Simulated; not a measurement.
# AlCuCl4 (P-42c), small polaron or free electron, part 2 of 2

Question: is an added electron in AlCuCl4 (P-42c) a free carrier or a small polaron? The trial puts it on one Cu atom. The model is a cell of 48 host atoms; several levels of theory are compared, with their cost.

Plane-wave PAW DFT, PBE0 form with 0.315 exact exchange; relaxation of all atoms of a supercell at fixed charge in a uniform background; PAW set soft_1.

So far: Set-up; Relaxation with the electron, PBE0 (α = 0.315).

In doubt: a hybrid run on one k-point (steps 2, 4), which bears on gaps, levels and energies.

### 2. Relaxation with the electron, PBE0 (α = 0.315) (continued)

Relaxation path:

```tsv
step	energy less that of the first step (eV)	largest force component (eV/Å)
1	0.0000	0.6496
2	-0.3065	0.2752
3	-0.4247	0.0110
4	-0.4247	0.0110
```

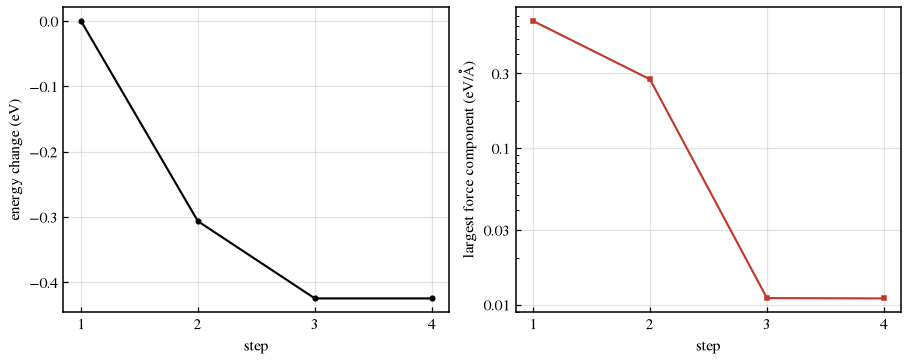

Energy and largest force along the relaxation.

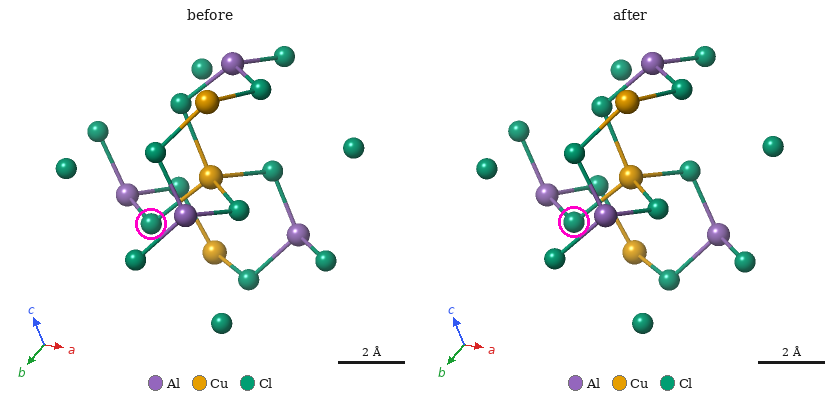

Before and after: the atoms that start within 5 Å of the centre. Cl30, which moves most, is ringed if it is among them. Bonds to atoms that aren't drawn are left out.

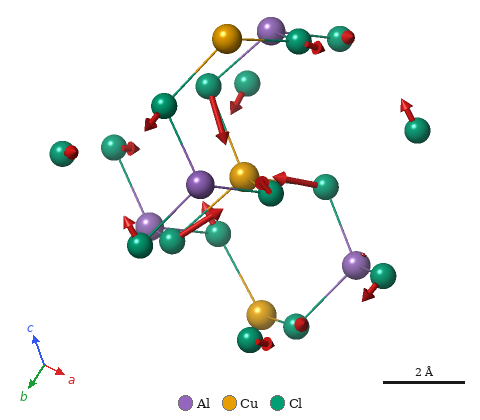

Displacements in the relaxation from the typed sites near the centre, exaggerated, the mean shift taken out; the longest in the cell stands for 0.10 Å. Bonds to atoms that aren't drawn are left out.

The atoms that moved most (Å, from the sites as typed, ahead of the random displacement, the mean shift of all atoms taken out):

```tsv
atom	dx	dy	dz	length
Cl30	-0.077	0.048	-0.049	0.103
Cl26	-0.050	-0.073	0.053	0.103
Cl46	0.048	0.072	0.055	0.103
Cl34	0.071	-0.047	-0.053	0.100
Cl36	-0.023	0.029	0.035	0.052
Cl41	-0.028	0.024	0.036	0.052
Cl19	0.030	0.027	-0.031	0.051
Cl32	0.017	-0.031	0.037	0.051
```

The moves above count from the input, in which the atoms at the trial site were already displaced.

The atoms nearest to the centre after the run:

```tsv
atom	distance (Å)
Cu14	0.004
Cl30	2.341
Cl34	2.342
Cl46	2.343
Cl26	2.347
Al6	3.660
Al5	3.662
Al4	3.664
Al2	3.668
```

The sizes of the moments in the atoms' spheres add to about 0.3 μB, shared by more than 30 atoms in effect: the carrier has spread out.

### 3. The states that it is compared with

Its energy has a meaning only beside the cell without the carrier and the carrier left in the undistorted cell, under the same functional.

Times on 8 threads of Arm Neoverse V2, shared host:

```tsv
charge	start	kind	largest moment on one atom (μB)	time
0	ideal sites	relaxation	-	2.4 min
−1	the relaxed neutral cell	single point	0.01	2 min
```

### 4. States in the gap, PBE0 (α = 0.315)

A single point on the relaxed atoms asks for the levels and how far each is spread.

Contents of qm1_M1_trap.hyb/input.yaml:

```yaml
crystal:
  checkpoint: "../qm1_M1_trap.hrelax.run"
  host: checkpoint
total_charge: -1
basis:
  ecutwfc: 420
  xc_grid: 2
hamiltonian:
  xc: { preset: pbe0, exx: 0.315 }
  pseudopotentials: { kind: paw, paw: { folder: soft_1 } }
kpoints:
  mp_grid: { grid: [1, 1, 1] }
magnetization:
  spin_polarized: true
  initial_magnetization: 1
  spin_locking: { lock_magnetization: hard }
scf:
  occupations: { method: fixed }
  max_iter: 80
output:
  forces: true
  charged_corrections:
    epsilon: [3.12, 3.12, 3.29]
    static_epsilon: [4.27, 4.27, 5.44]
    defect_position: [0.25, 0.75, 0.5]
  eigenvalues: true
  eigenstates: { localisation: true }
  populations: true
  efg: {}
  write_density: true
  write_potential: true
  volumetric_format: npy
checkpoint:
  read: "../qm1_M1_trap.hrelax.run"
  write: "../qm1_M1_trap.hyb.run"
  compress: false
  write_wavefunctions: true
  write_every: 100000
```

Launch:

```sh
> dft run input.yaml --threads 8 --pin off --max-ram 17899MiB --backend cpu --events-out ev --progress --plain --runs-dir out
```

Numbers of over 12 decimals in the logs are rounded to 6 here.

Log:

```text
[...]
crystal.checkpoint: the structure is that of <dir>, a `relax` run, at its step 4: its result, under {"exchange":"pbe","correlation":"pbe","exx":{"coeff":0.315,"omega":null}} at a charge of -1 e; 48 atoms read, 1 with a starting moment; [...]
[...]
Crystal: 48 atoms, lattice volume = 1158.202 Å³
Basis set: ecut = 420 eV, 22517 PW (Γ), exchange–correlation on 180×180×180 points (8 copies of the dense FFT grid, shifted against one another)
Bands: 249, of which v1, the nominal top of the filled ones, is band 201 counted from 1 (200 counted from 0)
Symmetry: 1 space group operations
[...]
k-points: 1
[...]
Stability of the state it starts from, as read at its close in the collinear treatment: not read, because the functional holds exact exchange (a hybrid, or Hartree-Fock), whose exchange loop this test does not read (fock_operator); its run was given moments
[...]
Frozen-core exchange: fock
[...]
SCF iter   2: F=-91933.530860 eV  HF=-91933.530860 eV  |F-HF|=8.73e-11  |Δ(HF+E_count)|=  1.46e-11  Δρ=2.25e-7 (↑2.10e-7 ↓2.25e-7)  dr2=1.66e-10  dr2_m=4.11e-10  M=1.000 μB ∫|m|=1.118 μB  ethr=8.42e-12 (applied; sched 1.00e-12)  ⟨swp⟩=11.0  Hψ=1157  notcnv=0
SCF 1 converged in 2 iterations: F = -91933.530860 eV  dr2 = 1.66e-10
[...]
hybrid outer 1: dexx = +2.292e-11 eV, tail = 1.79e-9 eV
[...]
SCF 2 converged in 3 iterations: F = -91933.530860 eV  dr2 = 1.12e-11
[...]
atom  14  Cu V_zz =    -0.026550   η = 0.7413   by run symmetry: allowed
[...]
atom  22  Cl V_zz =   +11.627203   η = 0.7462   by run symmetry: allowed
[...]
atom  26  Cl V_zz =   +11.611590   η = 0.7522   by run symmetry: allowed
[...]
atom  30  Cl V_zz =   +11.595538   η = 0.7553   by run symmetry: allowed
[...]
atom  34  Cl V_zz =   +11.602814   η = 0.7528   by run symmetry: allowed
[...]
atom  46  Cl V_zz =   +11.607756   η = 0.7514   by run symmetry: allowed
[...]
F Makov-Payne    = n/a  (the rows are of the electrons' constant alone; dft place-levels tells what screens the charge)
[...]
--- Band table (eV) ---
[...]
--- Löwdin populations: 48 sites ---
  site symbol       q [e]    m [muB]
     0     Al      2.1098     0.0342
     1     Al      2.1101     0.0344
  [... 1 atom left out ...]
     3     Al      2.1100     0.0343
     4     Al      2.1099     0.0343
     5     Al      2.1099     0.0343
  [... 7 atoms left out ...]
    13     Cu     18.4025     0.0598
  [... 7 atoms left out ...]
    21     Cl      7.3246     0.0065
  [... 3 atoms left out ...]
    25     Cl      7.3242     0.0066
  [... 3 atoms left out ...]
    29     Cl      7.3242     0.0066
  [... 3 atoms left out ...]
    33     Cl      7.3244     0.0066
  [... 11 atoms left out ...]
    45     Cl      7.3243     0.0066
  [... 2 atoms left out ...]
  spilling = 0.006298 (of n_electrons = 401.000000)
[key lines of the parts left out:]
Magnetization: 1.0000 μB (201.0000 up, 200.0000 down)
Free energy (F): -91933.530860 eV
Fermi energy:    6.281033 (↑ 6.281033, ↓ 1.430368) eV
```

Elapsed: 68 s, on 8 threads of Arm Neoverse V2, shared host; peak memory 3 GiB.

In the SCF lines HF is the Harris–Foulkes energy and dr2 the Hartree energy of the density residual, in eV; the loop may stop once dr2 is under the threshold and the program's other checks hold. Hψ counts applications of the Hamiltonian.

From eigenstates.tsv, first k-point; energies on the run's zero. The participation number counts the atoms that a state is spread over, of 48; bands count from 0.

```tsv
spin	band	energy (eV)	occupation	participation	largest share on	share
down	194	1.258	1.00	13.9	Cu10	0.10
down	195	1.258	1.00	13.9	Cu16	0.10
down	196	1.273	1.00	8.0	Cu14	0.19
down	197	1.274	1.00	11.9	Cu9	0.14
down	198	1.278	1.00	7.8	Cu13	0.22
down	199	1.430	1.00	15.4	Cu13	0.09
down	200	7.364	0.00	46.3	Cu14	0.03
down	201	8.767	0.00	45.6	Al2	0.03
down	202	8.788	0.00	44.6	Al8	0.04
down	203	8.788	0.00	44.6	Al4	0.04
down	204	8.873	0.00	30.4	Cu14	0.06
up	195	1.256	1.00	13.9	Cu16	0.10
up	196	1.272	1.00	7.3	Cu10	0.19
up	197	1.274	1.00	11.1	Cu9	0.16
up	198	1.277	1.00	7.0	Cu13	0.24
up	199	1.430	1.00	15.4	Cu13	0.09
up	200	6.281	1.00	46.2	Cu14	0.03
up	201	8.714	0.00	45.6	Al2	0.03
up	202	8.730	0.00	44.5	Al8	0.04
up	203	8.731	0.00	44.5	Al4	0.04
up	204	8.790	0.00	30.3	Cu14	0.06
up	205	8.865	0.00	25.0	Cu9	0.08
```

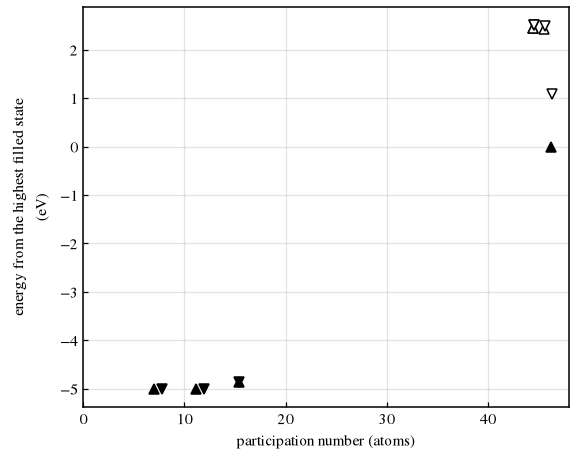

States next to the filling edge at the first k-point: energy against spread. Filled marks are occupied, open marks empty; triangles up and down are the spins.

Under PBE0 form with 0.315 exact exchange at the zone centre alone, the highest filled state is spin up, spread over 46 of 48 atoms, and the lowest empty one, 1.08 eV above it, is spin down, spread over 46 of 48 atoms.

Valence electrons by atom (Löwdin), nearest atoms first, with the excess over far atoms of the same element, which can also hold differences between inequivalent host sites (the log counts sites from 0):

```tsv
atom	distance from the centre (Å)	electrons	excess
Cu14	0.00	18.402	0.000
Cl30	2.34	7.324	0.000
Cl34	2.34	7.324	0.000
Cl46	2.34	7.324	0.000
Cl26	2.35	7.324	0.000
Al6	3.66	2.110	0.000
Al5	3.66	2.110	0.000
Al4	3.66	2.110	0.000
```

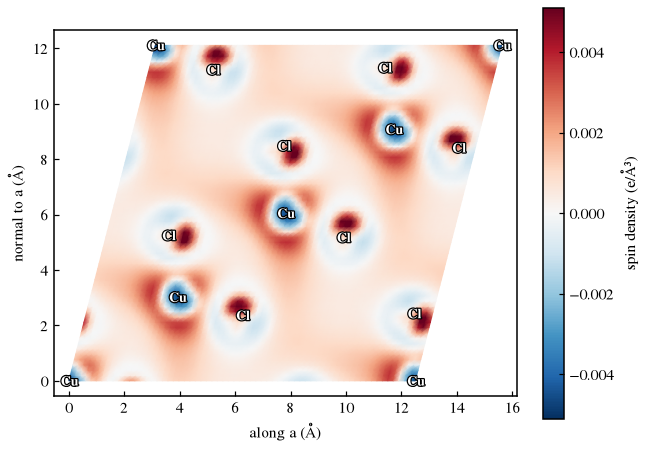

Spin density in the ab plane at fractional z = 0.500, through the centre, with atoms of Cu and Cl within 0.45 Å of it.

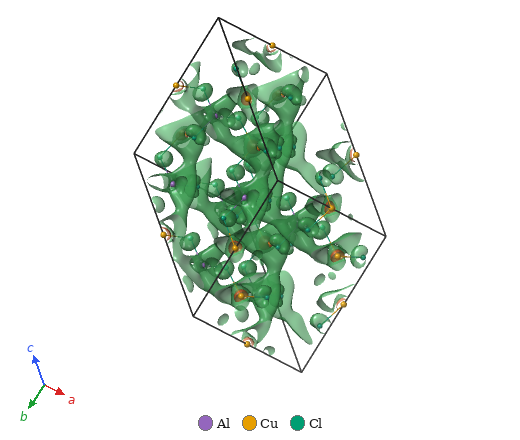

Surfaces of spin density = ±0.0014 e/Å³, which hold about 50 % of the integral of its size. The two colours are the two signs. Bonds to atoms that aren't drawn are left out.

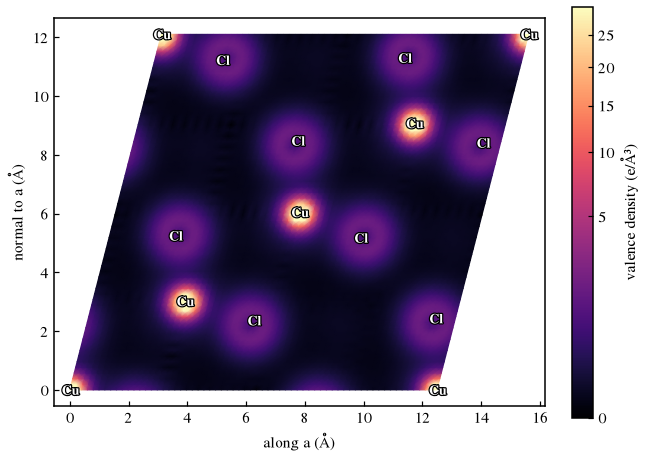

Valence density in the ab plane at fractional z = 0.500, through the centre, with atoms of Cu and Cl within 0.45 Å of it. It is the smooth field of the valence electrons, not physical close to the nuclei. The colour scale is stretched toward low values.

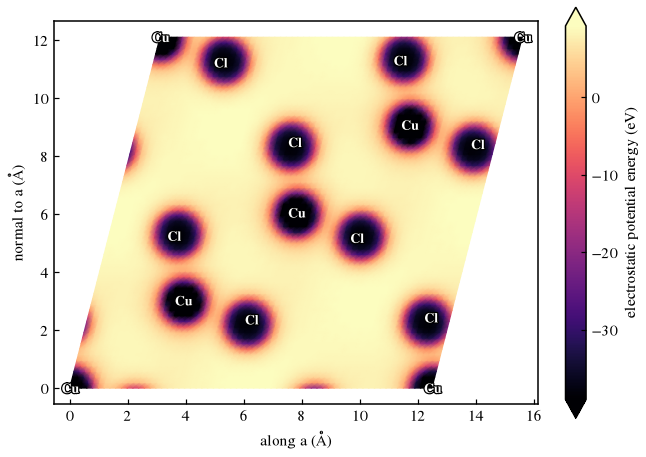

Electrostatic potential energy in the ab plane at fractional z = 0.500, through the centre, with atoms of Cu and Cl within 0.45 Å of it. With pseudopotentials it is smooth inside the atoms' cores, unlike the true potential.

Uncorrected and at zero smearing, the relaxed cell and the carrier in the undistorted cell agree within 0.02 eV.

No level is given here: the program refused to align this charged cell with the host.

### 5. Relaxing again with PBEsol

As a control, the same structure relaxes without exact exchange or U. The start is the structure of PBE0 (α = 0.315), where the carrier had already spread, so this step is a weak test of trapping.

Contents of qm1_M1_trap.semirelax/input.yaml:

```yaml
crystal:
  checkpoint: "../qm1_M1_trap.hrelax.run"
  host: checkpoint
total_charge: -1
basis:
  ecutwfc: 420
  xc_grid: 2
hamiltonian:
  xc: pbesol
  pseudopotentials: { kind: paw, paw: { folder: soft_1 }, xc_functional: pbe }
kpoints:
  mp_grid: { grid: [1, 1, 1] }
magnetization:
  spin_polarized: true
  initial_magnetization: 1
  spin_locking: { lock_magnetization: hard }
scf:
  occupations: { method: fermi_dirac, width: 0.01 }
  max_iter: 80
output:
  forces: true
  charged_corrections:
    epsilon: [3.12, 3.12, 3.29]
    static_epsilon: [4.27, 4.27, 5.44]
    defect_position: [0.25, 0.75, 0.5]
relax:
  f_tol: 0.02
  max_steps: 60
  escape_saddle: false
checkpoint:
  read: "../qm1_M1_trap.hrelax.run"
  write: "../qm1_M1_trap.semirelax.run"
  compress: false
  write_wavefunctions: true
  write_every: 100000
```

Run time: 25 s. Hardware: 8 threads; peak memory 2.3 GiB; 3.1 min of CPU time.

The relaxation took 4 steps and gained 0.24 eV, a gain that holds the host's own adjustment to the other functional too.

From the single point at the end of this step. The sizes of the moments in the atoms' spheres add to about 0.3 μB, shared by more than 30 atoms in effect: the carrier has spread out.

No level is given here: the program refused to align this charged cell with the host.

### 6. Atoms held, PBE0 (α = 0.35)

With the atoms held, the share of exact exchange is changed, to see how the carrier and its level follow it. The carrier had already spread in this structure, so this step can't test trapping.

Contents of qm1_M1_trap.hyb2/input.yaml:

```yaml
crystal:
  checkpoint: "../qm1_M1_trap.hrelax.run"
  host: checkpoint
total_charge: -1
basis:
  ecutwfc: 420
  xc_grid: 2
hamiltonian:
  xc: { preset: pbe0, exx: 0.35 }
  pseudopotentials: { kind: paw, paw: { folder: soft_1 } }
kpoints:
  mp_grid: { grid: [1, 1, 1] }
magnetization:
  spin_polarized: true
  initial_magnetization: 1
  spin_locking: { lock_magnetization: hard }
scf:
  occupations: { method: fixed }
  max_iter: 80
output:
  forces: true
  charged_corrections:
    epsilon: [3.12, 3.12, 3.29]
    static_epsilon: [4.27, 4.27, 5.44]
    defect_position: [0.25, 0.75, 0.5]
  eigenvalues: true
  eigenstates: { localisation: true }
  populations: true
  efg: {}
  write_density: true
  write_potential: true
  volumetric_format: npy
checkpoint:
  read: "../qm1_M1_trap.hrelax.run"
  write: "../qm1_M1_trap.hyb2.run"
  compress: false
  write_wavefunctions: true
  write_every: 100000
```

It took 1.8 min on 8 threads; peak memory 3.4 GiB.

The sizes of the moments in the atoms' spheres add to about 0.3 μB, shared by more than 30 atoms in effect: the carrier has spread out.

No level is given here: the program refused to align this charged cell with the host.

### 7. All levels of theory side by side

```tsv
level of theory	atoms	atoms that share the moment	localised	time for the trial state
PBE0 (α = 0.315)	relaxed	more than 30	no	7.2 min
PBEsol	relaxed	more than 30	no	33 s
PBE0 (α = 0.35)	held	more than 30	no	1.8 min
```

### 8. Results

```
carrier localised (PBE0 (α = 0.315)) : no
carrier localised (PBEsol)           : no
```

With PBE0 (α = 0.315) the electron did not stay localised from this start: it is shared by more than 30 of the 48 atoms in effect. It spreads at every relaxed level of theory in the table. Semilocal functionals favour spread carriers, so their answer alone decides nothing. A relaxation step took 90 s with PBE0 (α = 0.315) and 6.3 s with PBEsol. The point with the carrier in the undistorted cell ran without the search for lower states. One trial site was relaxed, so another site or form can lie lower. Keep in mind: sampling at the zone centre alone can move energies of charged and open-shell states by tenths of an eV or more in cells of this size.

[Logs are printed without paths, hosts, clocks, repeated set-up lines and the standing remarks that a program may print on its own settings, such as how far it seeks lower states.]

[Hosts, paths, dates, database ids (printed as entryN), source tags and the programs' standing remarks are cut or masked in the printed files.]

[For some hosts the program warned that the k-mesh of the response run may be too coarse for force constants and the static dielectric constant; such warnings are not shown here.]
